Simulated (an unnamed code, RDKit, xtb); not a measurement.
# C4H8: which of the isomers drawn lies lowest?, part 2 of 2

A sample of isomers of C4H8 is drawn. Aim: find which of them has the lowest free energy at 298.15 K, then its properties. The sample is small against all isomers, and the most stable one of this formula need not be in it.

xtb, the unnamed code and PySCF; isolated molecules. The steps go on from the part before.

### 11 c987a at CCSD(T)/def2-SVP

input.yaml reads:

```yaml
crystal:
  periodic: [false, false, false]
  atoms:
    - symbol: C
      position_ang: [1.913933, -1.160290, 2.860301]
    - symbol: C
      position_ang: [0.855552, -0.890071, 1.833030]
    - symbol: C
      position_ang: [-0.016539, 0.124190, 1.866489]
    - symbol: C
      position_ang: [-1.075084, 0.394295, 0.839355]
    - symbol: H
      position_ang: [2.922402, -1.151366, 2.410118]
    - symbol: H
      position_ang: [1.786115, -2.158214, 3.315894]
    - symbol: H
      position_ang: [1.895755, -0.412700, 3.668533]
    - symbol: H
      position_ang: [0.806496, -1.593251, 0.990065]
    - symbol: H
      position_ang: [0.032547, 0.827381, 2.709444]
    - symbol: H
      position_ang: [-2.083514, 0.384844, 1.289626]
    - symbol: H
      position_ang: [-1.056725, -0.353103, 0.030948]
    - symbol: H
      position_ang: [-0.947688, 1.392388, 0.384017]
basis:
  gaussian: {orbitals: def2-SVP}
correlation: {method: ccsd_t, frozen_orbitals: {H: 0, C: 1}}
```

Started as:

```sh
$ dft run input.yaml --threads 2 --pin off --max-ram 5220MiB --events-out events.jsonl --progress --plain --runs-dir runs
```

Log, shortened:

```text
Warning: RAYON_NUM_THREADS=2 ignored (pool sized by the plan → 2); use --threads N
Functional definition: HF
  name "HF"
[...]
1002 factors; integrals over basis functions are off by at most 1.5e-3 eV
[...]
mean field -4244.98395373 eV, -156.0002829463 hartree, gradient 1.3e-6 eV, S^2 0.000000; 0 other end points of the search recorded, 0 dependent functions left out
4 core orbitals not correlated: weight in the atoms' cores, before any rotation towards them, 1.000 or more for the frozen orbitals, at most 0.000 for the correlated occupied ones
reference -4244.98395373 eV, -156.0002829463 hartree; 12, 12 occupied and 80, 80 virtual orbitals, 1002 factors
second order -15.27488171 eV of doubles, -0.00000000 eV of singles
cycle   1  -16.21075183 eV  change   -9.4e-1 eV  update   8.2e-2
[...]
cycle   8  -16.74134710 eV  change   -4.2e-6 eV  update   1.6e-5
perturbative correction -0.54205543 eV, -0.0199201695 hartree
Total energy: -4262.26735626 eV, -156.6354362740 hartree
```

Wall time 7.8 s (2 threads of Intel Xeon Platinum 8259CL at 2.50GHz (Skylake/Cascade Lake), shared host); peak memory 0.42 GiB.

### 12 Putting it together

Energies in kcal/mol from c599a; G adds the thermal terms to the CCSD(T)/def2-SVP + MP2/def2-TZVPP - MP2/def2-SVP energy. The columns left of the relaxed level are at the tight-binding geometries.

```
label   SMILES     spin  GFN2-xTB  HF/STO-3G  r2SCAN-D4/def2-SVP  B3LYP-D3(BJ)/def2-SVP  HF/def2-SVP  MP2/def2-SVP  CCSD(T)/def2-SVP + MP2/def2-TZVPP - MP2/def2-SVP     G  share at equilibrium     T1
c599a  C=C(C)C  singlet       0.0        0.0                 0.0                    0.0          0.0           0.0                                               0.0   0.0                88.0 %  0.009
c987a  C/C=C/C  singlet       0.7       -0.2                 0.7                    0.6          0.3           1.0                                               1.4   1.3                10.1 %  0.009
c762a  C/C=C\C  singlet       2.2        1.4                 1.6                    1.4          1.8           2.4                                               2.4   2.3                 1.8 %  0.009
c766b    C=CCC  singlet       5.4        4.3                 4.0                    3.6          3.5           4.1                                               3.7   4.0                 0.1 %  0.009
c248a   C1CCC1  singlet      -6.4      -18.0                 7.8                    8.9         10.1           6.7                                               9.1  12.1               < 0.1 %  0.006
```

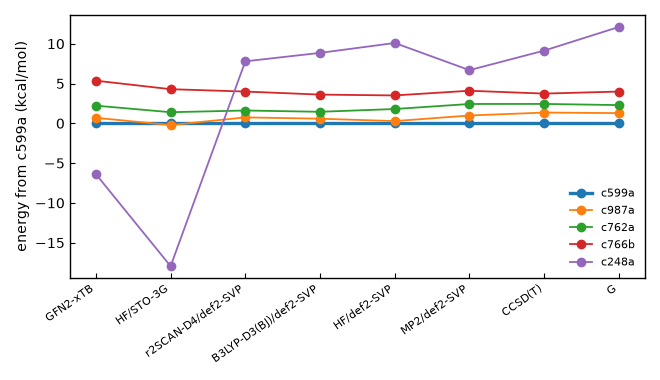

The finalists at each level, measured from c599a.

Lowest found: c599a, `C=C(C)C`, a singlet of point group C2v. Bond lengths: C1–C2 1.340 Å, C2–C3 1.506 Å, C2–C4 1.506 Å, C1–H5 1.094 Å, C1–H6 1.094 Å, C3–H7 1.100 Å, C3–H8 1.104 Å, C3–H9 1.104 Å, C4–H10 1.100 Å, C4–H11 1.104 Å, C4–H12 1.104 Å. Some angles: C1–C2–C3 122.2°, C1–C2–C4 122.2°, C3–C2–C4 115.5°, C2–C1–H5 121.5°, C2–C1–H6 121.5°, C2–C3–H7 112.1°, C2–C3–H8 110.8°, C2–C3–H9 110.8°, C2–C4–H10 112.1°, C2–C4–H11 110.8°.

```xyz
12

C     0.1220   -1.0365    3.2462
C     0.3654   -0.4835    2.0506
C     1.7600   -0.1519    1.5878
C    -0.7373   -0.1519    1.0794
H    -0.8960   -1.2719    3.5699
H     0.9324   -1.2723    3.9420
H     2.5185   -0.4187    2.3379
H     1.9993   -0.6827    0.6494
H     1.8551    0.9263    1.3678
H    -1.7288   -0.4172    1.4740
H    -0.7377    0.9258    0.8381
H    -0.5915   -0.6844    0.1228
```

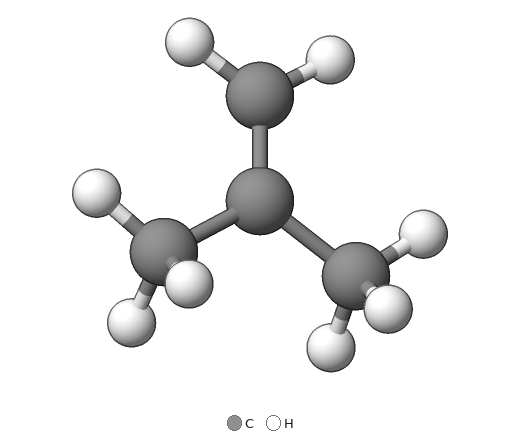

The lowest structure found, seen from a chosen angle (carbon grey, hydrogen white).

### 13 Summary of results

What follows sums up all 2 parts.

| quantity | value |
| --- | --- |
| lowest structure found | C=C(C)C, singlet, C2v |
| next finalist | C/C=C/C, singlet, 1.3 kcal/mol higher in G |
| share at equilibrium, among the finalists | 88.0 % |
| funnel | 6 starts, 6 minima at GFN2-xTB, 8 screening runs, 5 relaxed, 5 ranked |
| harmonic wavenumbers, lowest and highest (B3LYP-D3(BJ)/def2-SVP) | 171 and 3226 cm⁻¹ |
| rotational constants, same geometry | 0.3026, 0.279, 0.1535 cm⁻¹ |

**Reading.** The lowest structure found is `C=C(C)C`. Its margin of 1.3 kcal/mol is inside the likely error of CCSD(T)/def2-SVP + MP2/def2-TZVPP - MP2/def2-SVP with harmonic terms (about 1.5 kcal/mol), so the order of the first two is not settled. r2SCAN-D4/def2-SVP, B3LYP-D3(BJ)/def2-SVP, HF/def2-SVP and MP2/def2-SVP already put its bonding pattern lowest among the structures in one piece; GFN2-xTB and HF/STO-3G favour the singlet C1CCC1. Measured bands beside the harmonic value that lies nearest after scaling by 0.96 (printed unscaled): 889.7 cm⁻¹ (quoted in “Millimetre and submillimetre spectroscopy of isobutene and its detection in the molecular cloud G+0.693”, 2023, arxiv:2309.17236), calculated 917 cm⁻¹; 1661.1 cm⁻¹ (quoted in “Millimetre and submillimetre spectroscopy of isobutene and its detection in the molecular cloud G+0.693”, 2023, arxiv:2309.17236), calculated 1732 cm⁻¹; 3086 cm⁻¹ (quoted in “Millimetre and submillimetre spectroscopy of isobutene and its detection in the molecular cloud G+0.693”, 2023, arxiv:2309.17236), calculated 3226 cm⁻¹. The calculated values lie +3.1 to +4.5 % away; anharmonicity is left out, and bands are matched by nearness alone, so a match can be wrong and a large miss can look smaller than it is. Measured heats of formation are -17.6 kJ/mol (298.15 K; Active Thermochemical Tables 1.112) for c599a and -11.18 kJ/mol (298.15 K; Active Thermochemical Tables 1.112) for c987a: a difference of +6.4 kJ/mol, against +6.1 calculated. The search is not exhaustive (a finite list of starts, one conformer a finalist), so a lower isomer can't be ruled out. Patterns outside the rules of the enumeration were met only by chance.
